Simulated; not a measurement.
# F₂H₆Si₂Sn: inputs that go wrong

Aim: try 3 inputs for F₂H₆Si₂Sn as typed, read how each ends, and find what has to change.

Computed with an electronic-structure code, Gaussian basis. Level: the settings change from run to run.

## 1. The relaxed structure

The geometry comes from an earlier relaxation with PBE0-D4 in a triple-zeta def2 set; it is a stationary point, not always the lowest conformer. Sn takes a core potential in def2 sets; no spin-orbit term is included.

SMILES `[F][Sn]([F])([SiH3])[SiH3]`, 11 atoms, charge 0, spin multiplicity 1.

Atoms are counted from 1 here; the program's logs count them from 0.

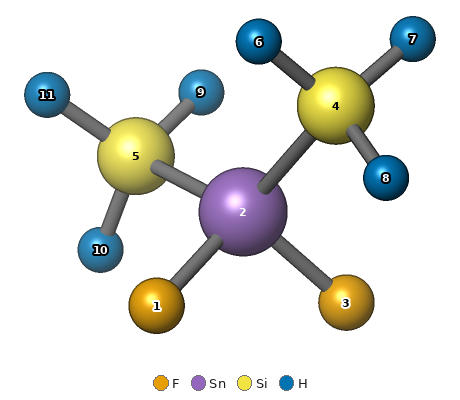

The structure; fluorine amber, tin purple, silicon yellow, hydrogen blue; atoms are numbered from 1 in the order of the file.

## 2. Attempt 1

in.yaml reads:

```yaml
crystal:
  periodic: [false, false, false]
  atoms:
    - {symbol: F, position_ang: [-0.011454, -2.287583, -0.318545]}
    - {symbol: Sn, position_ang: [0.129732, -0.549590, 0.303183]}
    - {symbol: F, position_ang: [0.727541, -0.812297, 2.035479]}
    - {symbol: Si, position_ang: [-2.199414, 0.241860, 0.539199]}
    - {symbol: Si, position_ang: [2.059220, 0.412712, -0.904323]}
    - {symbol: H, position_ang: [-2.781563, 0.331781, -0.758357]}
    - {symbol: H, position_ang: [-2.180767, 1.528415, 1.151641]}
    - {symbol: H, position_ang: [-2.905245, -0.692964, 1.346931]}
    - {symbol: H, position_ang: [2.324437, 1.708621, -0.374290]}
    - {symbol: H, position_ang: [3.175153, -0.449526, -0.715230]}
    - {symbol: H, position_ang: [1.725143, 0.513850, -2.285915]}
basis:
  gaussian: {orbitals: def2-SVP}
hamiltonian: {xc: {name: HF}}
correlation: {method: mp2, frozen_orbitals: {F: 0}}
```

Launch:

```console
> dft run in.yaml --threads 4 --pin off --events-out ev --progress --plain --max-ram 11315MiB
```

The program printed:

```text
Functional definition: HF
  name "HF"
  cite "Fock, Z. Phys. 61, 126 (1930) doi:10.1007/BF01340294"
  parent pbe
  exchange = exact_x
  correlation = 0
Error: "frozen_orbitals" has no count for Sn
```

It took 0.05 s on 4 threads of Arm Neoverse V2, shared host.

Diagnosis: Refused before any calculation. Frozen orbitals are typed for one element alone, and the program wants a count for each. Its coordinates are also moved off the relaxed structure (shortest distance 1.42 Å, against 1.48 Å), and have to be restored too. Fix: leave frozen_orbitals out, or give every element a count that its core really has.

## 3. Attempt 2

in.yaml reads:

```yaml
crystal:
  periodic: [false, false, false]
  atoms:
    - {symbol: F, position_ang: [0.025687, -1.411561, -0.194842]}
    - {symbol: Sn, position_ang: [0.088948, -0.436289, 0.245658]}
    - {symbol: F, position_ang: [0.533686, -0.598370, 1.481934]}
    - {symbol: Si, position_ang: [-1.583449, 0.162379, 0.343280]}
    - {symbol: Si, position_ang: [1.523257, 0.275065, -0.677195]}
    - {symbol: H, position_ang: [-1.723251, 0.235788, -0.478700]}
    - {symbol: H, position_ang: [-1.596669, 0.937448, 0.833653]}
    - {symbol: H, position_ang: [-2.126722, -0.419919, 0.838264]}
    - {symbol: H, position_ang: [1.441954, 1.102795, -0.233042]}
    - {symbol: H, position_ang: [1.967367, -0.336421, -0.504764]}
    - {symbol: H, position_ang: [1.280440, 0.369335, -1.693794]}
basis:
  gaussian: {orbitals: def2-TZVPD}
hamiltonian: {xc: {name: PBE0}}
```

Launched as before.

The program printed:

```text
Functional definition: PBE0
  name "PBE0"
  cite "Adamo & Barone, J. Chem. Phys. 110, 6158 (1999) doi:10.1063/1.478522"
  cite "Perdew, Burke & Ernzerhof, Phys. Rev. Lett. 77, 3865 (1996) doi:10.1103/PhysRevLett.77.3865"
  parent pbe
  parameter a = 0.25
  parameter kappa = 0.804
  parameter beta = 0.06672455060314922
  exchange = (1 - a)*pbe_x(kappa = kappa, mu = beta*pi^2/3) + a*exact_x
  correlation = pbe_c(beta = beta)
1780 factors; their error is unknown
mean field evaluation 1: about -26958.8800 eV, gradient 8.8e1 eV
mean field evaluation 2: about -26958.0961 eV, gradient 9.2e1 eV
mean field evaluation 4: about -26969.7141 eV, gradient 4.0e0 eV
mean field evaluation 8: about -26969.7352 eV, gradient 2.9e-1 eV
mean field evaluation 16: about -26969.8497 eV, gradient 7.1e-5 eV
mean field -26969.84968020 eV, -991.1236949266 hartree, gradient 3.4e-5 eV, S^2 0.000000; 0 other end points of the search recorded, 0 dependent functions left out
reference -26969.84972845 eV, -991.1236966998 hartree; 37, 37 occupied and 239, 239 virtual orbitals, 1780 factors
Total energy: -26969.84972845 eV, -991.1236966998 hartree
```

Wall time 7.5 s (4 threads of Arm Neoverse V2, shared host); peak memory 0.78 GiB.

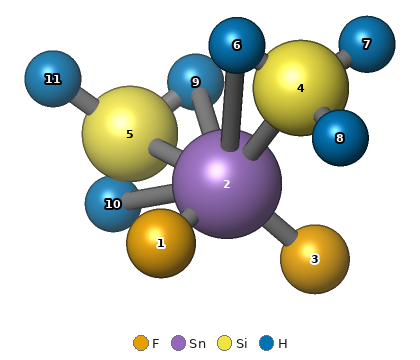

The geometry of this input.

Diagnosis: It ended without an error, which proves nothing about the input. The geometry is squeezed well below its size. The shortest distance is 0.78 Å (Si5–H10), against 1.48 Å in the relaxed molecule. Its coordinates are also moved off the relaxed structure (shortest distance 0.78 Å, against 1.48 Å), and have to be restored too. Its energy is no property of the relaxed molecule. To mend it, use the relaxed coordinates.

## 4. Attempt 3

in.yaml reads:

```yaml
crystal:
  periodic: [false, false, false]
  atoms:
    - {symbol: F, position_ang: [-0.011932, -2.382899, -0.331817]}
    - {symbol: Sn, position_ang: [0.135138, -0.572490, 0.315816]}
    - {symbol: F, position_ang: [0.757855, -0.846142, 2.120290]}
    - {symbol: Si, position_ang: [-2.291057, 0.251938, 0.561666]}
    - {symbol: Si, position_ang: [2.145021, 0.429909, -0.942003]}
    - {symbol: H, position_ang: [-2.897461, 0.345606, -0.789955]}
    - {symbol: H, position_ang: [-2.271632, 1.592098, 1.199626]}
    - {symbol: H, position_ang: [-3.026297, -0.721838, 1.403053]}
    - {symbol: H, position_ang: [2.421289, 1.779814, -0.389885]}
    - {symbol: H, position_ang: [3.307451, -0.468256, -0.745031]}
    - {symbol: H, position_ang: [1.797024, 0.535260, -2.381162]}
basis:
  gaussian: {orbitals: def2-TZVP}
hamiltonian: {xc: {name: HF}}
correlation: {method: mp2, frozen_orbitals: {F: 9}}
```

The command is unchanged.

The program printed:

```text
Functional definition: HF
  name "HF"
  cite "Fock, Z. Phys. 61, 126 (1930) doi:10.1007/BF01340294"
  parent pbe
  exchange = exact_x
  correlation = 0
Error: "frozen_orbitals" has no count for Sn
```

Wall time 0.05 s (4 threads of Arm Neoverse V2, shared host).

**Diagnosis.** The program refused the input. Frozen orbitals are typed for one element alone, and the program wants a count for each. To mend it, leave frozen_orbitals out, or give every element a count that its core really has.

## 5. Summary

| attempt | level | ended | cause | time |
| --- | --- | --- | --- | --- |
| 1 | MP2/def2-SVP | refused | frozen orbitals are typed for one element alone, and the program wants a count for each | 0.05 s |
| 2 | PBE0/def2-TZVPD | converged | the geometry is squeezed well below its size | 7.5 s |
| 3 | MP2/def2-TZVP | refused | frozen orbitals are typed for one element alone, and the program wants a count for each | 0.05 s |

**Reading.** 2 refused, 1 converged. A refusal costs next to no computing time. The dangerous case is the input that converges on a wrong geometry, charge, spin, basis or grid: often only a look at the input shows it.
